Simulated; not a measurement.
# Si₂P (quartet): B3LYP, wB97M-V, B2PLYP, RPA-PBE over vertical spin and charge gaps and displaced geometries, cc-pVDZ

Aim: run Si₂P (quartet) with these functionals over vertical spin and charge gaps and displaced geometries, and hold them against the top wave-function level at the same points.

Computed with an electronic-structure code, Gaussian basis. Level: cc-pVDZ, all electrons in the functionals, frozen cores in the correlation of double hybrids and RPA.

Plan: B3LYP, wB97M-V, B2PLYP, RPA-PBE, at charge 0, quartet; charge 0, doublet; charge 0, sextet; charge 1, triplet; charge 1, quintet; displaced geometry v1; displaced geometry v2 (not every functional at every point).

25 further runs of the same task are left out: 2 for a known fault of the program, 11 that didn't finish, 12 set aside as unsound or not needed.

**1. The system**

The geometry is a PBE0/def2-TZVP stationary point (not a proven minimum).

3 atoms, charge 0, spin multiplicity 4.

Atoms are counted from 1 here; the program's logs count them from 0.

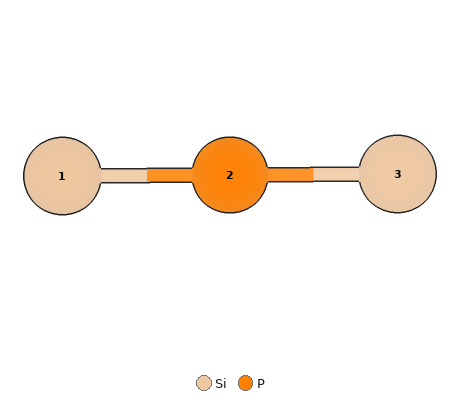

The structure; silicon light orange, phosphorus orange; atoms are numbered from 1 in the order of the file.

No dispersion term is added; wB97M-V holds VV10 nonlocal correlation. B3LYP takes the VWN-RPA correlation.

The geometry shown and the zero of energy belong to the point charge 0, quartet. The yardstick, UCCSD(T), and other wave-function levels (R restricted, U unrestricted, valence and pair active spaces) come from earlier runs.

**2. B3LYP, charge 0, quartet**

The input, in.yaml:

```yaml
crystal:
  periodic: [false, false, false]
  atoms:
    - {symbol: Si, position_ang: [0.000000, 0.000000, 2.159500]}
    - {symbol: P, position_ang: [0.000000, 0.000000, 0.000000]}
    - {symbol: Si, position_ang: [0.000000, 0.000000, -2.159500]}
basis:
  gaussian: {orbitals: cc-pVDZ}
magnetization: {spin_polarized: true, initial_magnetization: 3}
hamiltonian: {xc: {name: B3LYP}}
```

Launch:

```sh
$ dft run in.yaml --threads 1 --pin off --events-out ev --progress --plain --max-ram 2393MiB
```

What it wrote, cut to the lines that bear on the results:

```text
Functional definition: B3LYP
  name "B3LYP"
  cite "Stephens, Devlin, Chabalowski & Frisch, J. Phys. Chem. 98, 11623 (1994) doi:10.1021/j100096a001"
  cite "Becke, Phys. Rev. A 38, 3098 (1988) doi:10.1103/PhysRevA.38.3098"
  cite "Lee, Yang & Parr, Phys. Rev. B 37, 785 (1988) doi:10.1103/PhysRevB.37.785"
  cite "Vosko, Wilk & Nusair, Can. J. Phys. 58, 1200 (1980) doi:10.1139/p80-159"
[...]
562 factors; integrals over basis functions are off by at most 7.8e-4 eV
[...]
mean field -25040.79388810 eV, -920.2322021280 hartree, gradient 8.3e-6 eV, S^2 3.777612; 11 other end points of the search recorded, 0 dependent functions left out
reference -25040.79409341 eV, -920.2322096730 hartree; 23, 20 occupied and 31, 34 virtual orbitals, 562 factors
Total energy: -25040.79409341 eV, -920.2322096730 hartree
```

It took 9.5 s on 1 thread of Arm Neoverse V2, shared host.

From the report: ⟨S²⟩ of the determinant 3.778 (pure quartet: 3.75).

**3. B3LYP, charge 0, doublet**

Edit in.yaml of step 2 so:

```diff
@@ -8,3 +8,3 @@
   gaussian: {orbitals: cc-pVDZ}
-magnetization: {spin_polarized: true, initial_magnetization: 3}
+magnetization: {spin_polarized: true, initial_magnetization: 1}
 hamiltonian: {xc: {name: B3LYP}}
```

The command is unchanged.

What it wrote, cut to the lines that bear on the results:

```text
Functional definition: B3LYP
  name "B3LYP"
  cite "Stephens, Devlin, Chabalowski & Frisch, J. Phys. Chem. 98, 11623 (1994) doi:10.1021/j100096a001"
  cite "Becke, Phys. Rev. A 38, 3098 (1988) doi:10.1103/PhysRevA.38.3098"
  cite "Lee, Yang & Parr, Phys. Rev. B 37, 785 (1988) doi:10.1103/PhysRevB.37.785"
  cite "Vosko, Wilk & Nusair, Can. J. Phys. 58, 1200 (1980) doi:10.1139/p80-159"
[...]
562 factors; integrals over basis functions are off by at most 7.8e-4 eV
[...]
mean field -25042.52074153 eV, -920.2956628211 hartree, gradient 1.5e-5 eV, S^2 0.790954; 2 other end points of the search recorded, 0 dependent functions left out
reference -25042.52094965 eV, -920.2956704691 hartree; 22, 21 occupied and 32, 33 virtual orbitals, 562 factors
Total energy: -25042.52094965 eV, -920.2956704691 hartree
```

Wall time 3 s (1 thread of Arm Neoverse V2, shared host).

From the report: ⟨S²⟩ of the determinant 0.791 (pure doublet: 0.75).

From charge 0, quartet: -39.8 kcal/mol.

**4. B3LYP, charge 0, sextet**

Edit in.yaml of step 3 so:

```diff
@@ -8,3 +8,3 @@
   gaussian: {orbitals: cc-pVDZ}
-magnetization: {spin_polarized: true, initial_magnetization: 1}
+magnetization: {spin_polarized: true, initial_magnetization: 5}
 hamiltonian: {xc: {name: B3LYP}}
```

Launched as before.

What it wrote, cut to the lines that bear on the results:

```text
Functional definition: B3LYP
  name "B3LYP"
  cite "Stephens, Devlin, Chabalowski & Frisch, J. Phys. Chem. 98, 11623 (1994) doi:10.1021/j100096a001"
  cite "Becke, Phys. Rev. A 38, 3098 (1988) doi:10.1103/PhysRevA.38.3098"
  cite "Lee, Yang & Parr, Phys. Rev. B 37, 785 (1988) doi:10.1103/PhysRevB.37.785"
  cite "Vosko, Wilk & Nusair, Can. J. Phys. 58, 1200 (1980) doi:10.1139/p80-159"
[...]
562 factors; integrals over basis functions are off by at most 7.8e-4 eV
[...]
mean field -25037.63081853 eV, -920.1159614654 hartree, gradient 6.2e-6 eV, S^2 8.776895; 11 other end points of the search recorded, 0 dependent functions left out
reference -25037.63100662 eV, -920.1159683774 hartree; 24, 19 occupied and 30, 35 virtual orbitals, 562 factors
Total energy: -25037.63100662 eV, -920.1159683774 hartree
```

Wall time 13 s (1 thread of Arm Neoverse V2, shared host).

From the report: ⟨S²⟩ of the determinant 8.777 (pure sextet: 8.75).

From charge 0, quartet: +72.9 kcal/mol.

**5. B3LYP, charge 1, triplet**

Edit in.yaml of step 4 so:

```diff
@@ -8,3 +8,4 @@
   gaussian: {orbitals: cc-pVDZ}
-magnetization: {spin_polarized: true, initial_magnetization: 5}
+total_charge: 1
+magnetization: {spin_polarized: true, initial_magnetization: 2}
 hamiltonian: {xc: {name: B3LYP}}
```

Same command.

What it wrote, cut to the lines that bear on the results:

```text
Functional definition: B3LYP
  name "B3LYP"
  cite "Stephens, Devlin, Chabalowski & Frisch, J. Phys. Chem. 98, 11623 (1994) doi:10.1021/j100096a001"
  cite "Becke, Phys. Rev. A 38, 3098 (1988) doi:10.1103/PhysRevA.38.3098"
  cite "Lee, Yang & Parr, Phys. Rev. B 37, 785 (1988) doi:10.1103/PhysRevB.37.785"
  cite "Vosko, Wilk & Nusair, Can. J. Phys. 58, 1200 (1980) doi:10.1139/p80-159"
[...]
562 factors; integrals over basis functions are off by at most 7.8e-4 eV
[...]
mean field -25033.79199879 eV, -919.9748874418 hartree, gradient 2.2e-5 eV, S^2 2.007060; 7 other end points of the search recorded, 0 dependent functions left out
reference -25033.79220654 eV, -919.9748950764 hartree; 22, 20 occupied and 32, 34 virtual orbitals, 562 factors
Total energy: -25033.79220654 eV, -919.9748950764 hartree
```

Wall time 7 s (1 thread of Arm Neoverse V2, shared host).

From the report: ⟨S²⟩ of the determinant 2.007 (pure triplet: 2.00).

From charge 0, quartet: +161.5 kcal/mol.

**6. B3LYP, charge 1, quintet**

Edit in.yaml of step 5 so:

```diff
@@ -9,3 +9,3 @@
 total_charge: 1
-magnetization: {spin_polarized: true, initial_magnetization: 2}
+magnetization: {spin_polarized: true, initial_magnetization: 4}
 hamiltonian: {xc: {name: B3LYP}}
```

Same command.

What it wrote, cut to the lines that bear on the results:

```text
Functional definition: B3LYP
  name "B3LYP"
  cite "Stephens, Devlin, Chabalowski & Frisch, J. Phys. Chem. 98, 11623 (1994) doi:10.1021/j100096a001"
  cite "Becke, Phys. Rev. A 38, 3098 (1988) doi:10.1103/PhysRevA.38.3098"
  cite "Lee, Yang & Parr, Phys. Rev. B 37, 785 (1988) doi:10.1103/PhysRevB.37.785"
  cite "Vosko, Wilk & Nusair, Can. J. Phys. 58, 1200 (1980) doi:10.1139/p80-159"
[...]
562 factors; integrals over basis functions are off by at most 7.8e-4 eV
[...]
mean field -25031.62761041 eV, -919.8953476359 hartree, gradient 4.4e-6 eV, S^2 6.027879; 9 other end points of the search recorded, 0 dependent functions left out
reference -25031.62782496 eV, -919.8953555204 hartree; 23, 19 occupied and 31, 35 virtual orbitals, 562 factors
Total energy: -25031.62782496 eV, -919.8953555204 hartree
```

It took 9 s on 1 thread of Arm Neoverse V2, shared host.

From the report: ⟨S²⟩ of the determinant 6.028 (pure quintet: 6.00).

From charge 0, quartet: +211.4 kcal/mol.

**7. B3LYP, displaced geometry v1**

The input, in.yaml:

```yaml
crystal:
  periodic: [false, false, false]
  atoms:
    - {symbol: Si, position_ang: [-0.015433, -0.009008, 2.181140]}
    - {symbol: P, position_ang: [-0.016266, -0.025151, 0.010487]}
    - {symbol: Si, position_ang: [0.031698, 0.034159, -2.191627]}
basis:
  gaussian: {orbitals: cc-pVDZ}
magnetization: {spin_polarized: true, initial_magnetization: 3}
hamiltonian: {xc: {name: B3LYP}}
```

The command is unchanged.

What it wrote, cut to the lines that bear on the results:

```text
Functional definition: B3LYP
  name "B3LYP"
  cite "Stephens, Devlin, Chabalowski & Frisch, J. Phys. Chem. 98, 11623 (1994) doi:10.1021/j100096a001"
  cite "Becke, Phys. Rev. A 38, 3098 (1988) doi:10.1103/PhysRevA.38.3098"
  cite "Lee, Yang & Parr, Phys. Rev. B 37, 785 (1988) doi:10.1103/PhysRevB.37.785"
  cite "Vosko, Wilk & Nusair, Can. J. Phys. 58, 1200 (1980) doi:10.1139/p80-159"
[...]
562 factors; integrals over basis functions are off by at most 8.3e-4 eV
[...]
mean field -25040.81570121 eV, -920.2330037449 hartree, gradient 1.4e-6 eV, S^2 3.779458; 6 other end points of the search recorded, 0 dependent functions left out
reference -25040.81590701 eV, -920.2330113079 hartree; 23, 20 occupied and 31, 34 virtual orbitals, 562 factors
Total energy: -25040.81590701 eV, -920.2330113079 hartree
```

It took 18 s on 1 thread of Arm Neoverse V2, shared host.

From the report: ⟨S²⟩ of the determinant 3.779 (pure quartet: 3.75).

From charge 0, quartet: -0.5 kcal/mol.

**8. B3LYP, displaced geometry v2**

The input, in.yaml:

```yaml
crystal:
  periodic: [false, false, false]
  atoms:
    - {symbol: Si, position_ang: [0.084376, 0.005225, 2.154498]}
    - {symbol: P, position_ang: [-0.080498, 0.013599, 0.006591]}
    - {symbol: Si, position_ang: [-0.003878, -0.018825, -2.161089]}
basis:
  gaussian: {orbitals: cc-pVDZ}
magnetization: {spin_polarized: true, initial_magnetization: 3}
hamiltonian: {xc: {name: B3LYP}}
```

Launched as before.

What it wrote, cut to the lines that bear on the results:

```text
Functional definition: B3LYP
  name "B3LYP"
  cite "Stephens, Devlin, Chabalowski & Frisch, J. Phys. Chem. 98, 11623 (1994) doi:10.1021/j100096a001"
  cite "Becke, Phys. Rev. A 38, 3098 (1988) doi:10.1103/PhysRevA.38.3098"
  cite "Lee, Yang & Parr, Phys. Rev. B 37, 785 (1988) doi:10.1103/PhysRevB.37.785"
  cite "Vosko, Wilk & Nusair, Can. J. Phys. 58, 1200 (1980) doi:10.1139/p80-159"
[...]
562 factors; integrals over basis functions are off by at most 7.8e-4 eV
[...]
mean field -25040.79270843 eV, -920.2321587759 hartree, gradient 2.5e-6 eV, S^2 3.777882; 8 other end points of the search recorded, 0 dependent functions left out
reference -25040.79291671 eV, -920.2321664301 hartree; 23, 20 occupied and 31, 34 virtual orbitals, 562 factors
Total energy: -25040.79291671 eV, -920.2321664301 hartree
```

Run time: 22 s. Hardware: 1 thread of Arm Neoverse V2, shared host.

From the report: ⟨S²⟩ of the determinant 3.778 (pure quartet: 3.75).

From charge 0, quartet: 0.0 kcal/mol.

**9. wB97M-V, charge 0, quartet**

The input, in.yaml:

```yaml
crystal:
  periodic: [false, false, false]
  atoms:
    - {symbol: Si, position_ang: [0.000000, 0.000000, 2.159500]}
    - {symbol: P, position_ang: [0.000000, 0.000000, 0.000000]}
    - {symbol: Si, position_ang: [0.000000, 0.000000, -2.159500]}
basis:
  gaussian: {orbitals: cc-pVDZ}
magnetization: {spin_polarized: true, initial_magnetization: 3}
hamiltonian: {xc: {name: wB97M-V}}
output: {forces: true, orbitals: {seedname: orbitals}}
```

Same command.

What it wrote:

```text
Functional definition: wB97M-V
  name "wB97M-V"
  cite "Mardirossian & Head-Gordon, J. Chem. Phys. 144, 214110 (2016) doi:10.1063/1.4952647"
  cite "Becke, J. Chem. Phys. 107, 8554 (1997) doi:10.1063/1.475007"
  cite "Vydrov & Van Voorhis, J. Chem. Phys. 133, 244103 (2010) doi:10.1063/1.3521275"
  # Of w^i u^j: cxij and so on, Table III.
  parameter omega = 0.3/bohr
  parameter cx = 0.15
  parameter cx01 = 1.007
  parameter cx10 = 0.259
  parameter css00 = 0.443
  parameter css04 = -1.437
  parameter css10 = -4.535
  parameter css20 = -3.390
  parameter css43 = 4.278
  parameter cos00 = 1.000
  parameter cos10 = 1.358
  parameter cos20 = 2.924
  parameter cos21 = -8.812
  parameter cos60 = -1.390
  parameter cos61 = 9.142
  parameter b = 6.0
  parameter c = 0.01
  gx(w, u) = 1 - cx + cx01*u + cx10*w
  gss(w, u) = css00 + css04*u^4 + css10*w + css20*w^2 + css43*w^4*u^3
  gos(w, u) = cos00 + cos10*w + (cos20 + cos21*u)*w^2 + (cos60 + cos61*u)*w^6
  exchange = spin_sum(e_x_unif_sr(omega)*gx(b97_w, b97_u_x)) + cx*exact_x_sr(omega) + exact_x_lr(omega)
  correlation = spin_sum(e_c_pw_mod_same_spin*gss(b97_w, b97_u_same))
      + integral(e_c_pw_mod_opposite_spin*gos(b97_w_opposite, b97_u_opposite)) + vv10(b, c)
562 factors; integrals over basis functions are off by at most 7.8e-4 eV
177 factors; integrals over basis functions are off by at most 1.5e-5 eV
mean field evaluation 1: about -25036.1096 eV, gradient 9.0e0 eV
mean field evaluation 2: about -25036.2903 eV, gradient 1.1e1 eV
mean field evaluation 4: about -25037.2033 eV, gradient 6.8e-1 eV
mean field evaluation 8: about -25037.2795 eV, gradient 4.9e-2 eV
mean field evaluation 16: about -25037.2795 eV, gradient 4.0e-5 eV
mean field evaluation 32: about -25037.6374 eV, gradient 1.2e-5 eV
mean field -25037.63735361 eV, -920.1162016250 hartree, gradient 7.1e-6 eV, S^2 3.786880; 5 other end points of the search recorded, 0 dependent functions left out
the calculation of the forces begins
reference -25037.63738632 eV, -920.1162028272 hartree; 23, 20 occupied and 31, 34 virtual orbitals, 562 factors
Total energy: -25037.63738632 eV, -920.1162028272 hartree
Atom 0 at     0.000000     0.000000     2.159500 Å, force    -0.000000     0.000000     0.190098 eV/Å
Atom 1 at     0.000000     0.000000     0.000000 Å, force     0.000000    -0.000000     0.000000 eV/Å
Atom 2 at     0.000000     0.000000    -2.159500 Å, force    -0.000000     0.000000    -0.190098 eV/Å
Dipole moment:    -0.000000     0.000000     0.000000 e Å
```

It took 28 s on 1 thread of Arm Neoverse V2, shared host.

From the report: ⟨S²⟩ of the determinant 3.787 (pure quartet: 3.75).

**10. wB97M-V, charge 0, doublet**

Edit in.yaml of step 9 so:

```diff
@@ -8,4 +8,4 @@
   gaussian: {orbitals: cc-pVDZ}
-magnetization: {spin_polarized: true, initial_magnetization: 3}
+magnetization: {spin_polarized: true, initial_magnetization: 1}
 hamiltonian: {xc: {name: wB97M-V}}
-output: {forces: true, orbitals: {seedname: orbitals}}
+output: {orbitals: {seedname: orbitals}}
```

Launched as before.

What it wrote, cut to the lines that bear on the results:

```text
Functional definition: wB97M-V
  name "wB97M-V"
  cite "Mardirossian & Head-Gordon, J. Chem. Phys. 144, 214110 (2016) doi:10.1063/1.4952647"
  cite "Becke, J. Chem. Phys. 107, 8554 (1997) doi:10.1063/1.475007"
  cite "Vydrov & Van Voorhis, J. Chem. Phys. 133, 244103 (2010) doi:10.1063/1.3521275"
  # Of w^i u^j: cxij and so on, Table III.
[...]
  gx(w, u) = 1 - cx + cx01*u + cx10*w
[...]
562 factors; integrals over basis functions are off by at most 7.8e-4 eV
177 factors; integrals over basis functions are off by at most 1.5e-5 eV
[...]
mean field -25039.50112403 eV, -920.1846939245 hartree, gradient 6.1e-5 eV, S^2 0.812141; 1 other end points of the search recorded, 0 dependent functions left out
reference -25039.50115748 eV, -920.1846951537 hartree; 22, 21 occupied and 32, 33 virtual orbitals, 562 factors
Total energy: -25039.50115748 eV, -920.1846951537 hartree
```

Run time: 9.5 s. Hardware: 1 thread of Arm Neoverse V2, shared host.

From the report: ⟨S²⟩ of the determinant 0.812 (pure doublet: 0.75).

From charge 0, quartet: -43.0 kcal/mol.

**11. wB97M-V, charge 0, sextet**

Edit in.yaml of step 10 so:

```diff
@@ -8,4 +8,4 @@
   gaussian: {orbitals: cc-pVDZ}
-magnetization: {spin_polarized: true, initial_magnetization: 1}
+magnetization: {spin_polarized: true, initial_magnetization: 5}
 hamiltonian: {xc: {name: wB97M-V}}
-output: {orbitals: {seedname: orbitals}}
+output: {forces: true, orbitals: {seedname: orbitals}}
```

Same command.

What it wrote:

```text
Functional definition: wB97M-V
  name "wB97M-V"
  cite "Mardirossian & Head-Gordon, J. Chem. Phys. 144, 214110 (2016) doi:10.1063/1.4952647"
  cite "Becke, J. Chem. Phys. 107, 8554 (1997) doi:10.1063/1.475007"
  cite "Vydrov & Van Voorhis, J. Chem. Phys. 133, 244103 (2010) doi:10.1063/1.3521275"
  # Of w^i u^j: cxij and so on, Table III.
  parameter omega = 0.3/bohr
  parameter cx = 0.15
  parameter cx01 = 1.007
  parameter cx10 = 0.259
  parameter css00 = 0.443
  parameter css04 = -1.437
  parameter css10 = -4.535
  parameter css20 = -3.390
  parameter css43 = 4.278
  parameter cos00 = 1.000
  parameter cos10 = 1.358
  parameter cos20 = 2.924
  parameter cos21 = -8.812
  parameter cos60 = -1.390
  parameter cos61 = 9.142
  parameter b = 6.0
  parameter c = 0.01
  gx(w, u) = 1 - cx + cx01*u + cx10*w
  gss(w, u) = css00 + css04*u^4 + css10*w + css20*w^2 + css43*w^4*u^3
  gos(w, u) = cos00 + cos10*w + (cos20 + cos21*u)*w^2 + (cos60 + cos61*u)*w^6
  exchange = spin_sum(e_x_unif_sr(omega)*gx(b97_w, b97_u_x)) + cx*exact_x_sr(omega) + exact_x_lr(omega)
  correlation = spin_sum(e_c_pw_mod_same_spin*gss(b97_w, b97_u_same))
      + integral(e_c_pw_mod_opposite_spin*gos(b97_w_opposite, b97_u_opposite)) + vv10(b, c)
562 factors; integrals over basis functions are off by at most 7.8e-4 eV
177 factors; integrals over basis functions are off by at most 1.5e-5 eV
mean field evaluation 1: about -25033.6456 eV, gradient 3.9e0 eV
mean field evaluation 2: about -25033.8764 eV, gradient 1.3e0 eV
mean field evaluation 4: about -25033.9216 eV, gradient 2.8e-1 eV
mean field evaluation 8: about -25033.9799 eV, gradient 2.4e-2 eV
mean field evaluation 16: about -25033.9799 eV, gradient 7.0e-5 eV
mean field evaluation 32: about -25034.3051 eV, gradient 1.5e-5 eV
mean field evaluation 64: about -25034.0533 eV, gradient 3.8e0 eV
mean field -25034.30507009 eV, -919.9937424642 hartree, gradient 2.6e-7 eV, S^2 8.800975; 6 other end points of the search recorded, 0 dependent functions left out
the calculation of the forces begins
reference -25034.30510183 eV, -919.9937436309 hartree; 24, 19 occupied and 30, 35 virtual orbitals, 562 factors
Total energy: -25034.30510183 eV, -919.9937436309 hartree
Atom 0 at     0.000000     0.000000     2.159500 Å, force     0.000000     0.000000     1.713609 eV/Å
Atom 1 at     0.000000     0.000000     0.000000 Å, force    -0.000000    -0.000000    -0.000000 eV/Å
Atom 2 at     0.000000     0.000000    -2.159500 Å, force    -0.000000    -0.000000    -1.713609 eV/Å
Dipole moment:    -0.000000     0.000000     0.000000 e Å
```

It took 60 s on 1 thread of Arm Neoverse V2, shared host; peak memory 0.26 GiB.

From the report: ⟨S²⟩ of the determinant 8.801 (pure sextet: 8.75).

From charge 0, quartet: +76.8 kcal/mol.

**12. wB97M-V, charge 1, triplet**

Edit in.yaml of step 11 so:

```diff
@@ -8,3 +8,4 @@
   gaussian: {orbitals: cc-pVDZ}
-magnetization: {spin_polarized: true, initial_magnetization: 5}
+total_charge: 1
+magnetization: {spin_polarized: true, initial_magnetization: 2}
 hamiltonian: {xc: {name: wB97M-V}}
```

Launched as before.

What it wrote:

```text
Functional definition: wB97M-V
  name "wB97M-V"
  cite "Mardirossian & Head-Gordon, J. Chem. Phys. 144, 214110 (2016) doi:10.1063/1.4952647"
  cite "Becke, J. Chem. Phys. 107, 8554 (1997) doi:10.1063/1.475007"
  cite "Vydrov & Van Voorhis, J. Chem. Phys. 133, 244103 (2010) doi:10.1063/1.3521275"
  # Of w^i u^j: cxij and so on, Table III.
  parameter omega = 0.3/bohr
  parameter cx = 0.15
  parameter cx01 = 1.007
  parameter cx10 = 0.259
  parameter css00 = 0.443
  parameter css04 = -1.437
  parameter css10 = -4.535
  parameter css20 = -3.390
  parameter css43 = 4.278
  parameter cos00 = 1.000
  parameter cos10 = 1.358
  parameter cos20 = 2.924
  parameter cos21 = -8.812
  parameter cos60 = -1.390
  parameter cos61 = 9.142
  parameter b = 6.0
  parameter c = 0.01
  gx(w, u) = 1 - cx + cx01*u + cx10*w
  gss(w, u) = css00 + css04*u^4 + css10*w + css20*w^2 + css43*w^4*u^3
  gos(w, u) = cos00 + cos10*w + (cos20 + cos21*u)*w^2 + (cos60 + cos61*u)*w^6
  exchange = spin_sum(e_x_unif_sr(omega)*gx(b97_w, b97_u_x)) + cx*exact_x_sr(omega) + exact_x_lr(omega)
  correlation = spin_sum(e_c_pw_mod_same_spin*gss(b97_w, b97_u_same))
      + integral(e_c_pw_mod_opposite_spin*gos(b97_w_opposite, b97_u_opposite)) + vv10(b, c)
562 factors; integrals over basis functions are off by at most 7.8e-4 eV
177 factors; integrals over basis functions are off by at most 1.5e-5 eV
mean field evaluation 1: about -25025.9627 eV, gradient 2.2e1 eV
mean field evaluation 2: about -25024.8251 eV, gradient 2.6e1 eV
mean field evaluation 4: about -25030.0864 eV, gradient 5.4e-1 eV
mean field evaluation 8: about -25030.1430 eV, gradient 3.1e-2 eV
mean field evaluation 16: about -25030.1430 eV, gradient 9.5e-5 eV
mean field evaluation 32: about -25030.8720 eV, gradient 1.2e-1 eV
mean field -25030.87225295 eV, -919.8675887615 hartree, gradient 7.0e-6 eV, S^2 2.002609; 5 other end points of the search recorded, 0 dependent functions left out
the calculation of the forces begins
reference -25030.87228810 eV, -919.8675900530 hartree; 22, 20 occupied and 32, 34 virtual orbitals, 562 factors
Total energy: -25030.87228810 eV, -919.8675900530 hartree
Atom 0 at     0.000000     0.000000     2.159500 Å, force     0.000000    -0.000000     0.630146 eV/Å
Atom 1 at     0.000000     0.000000     0.000000 Å, force    -0.000000    -0.000000     0.000000 eV/Å
Atom 2 at     0.000000     0.000000    -2.159500 Å, force    -0.000000     0.000000    -0.630146 eV/Å
Dipole moment:    -0.000000     0.000000     0.000000 e Å
```

Run time: 28 s. Hardware: 1 thread of Arm Neoverse V2, shared host.

From the report: ⟨S²⟩ of the determinant 2.003 (pure triplet: 2.00).

From charge 0, quartet: +156.0 kcal/mol.

(Part 1 of 3 ends here.)
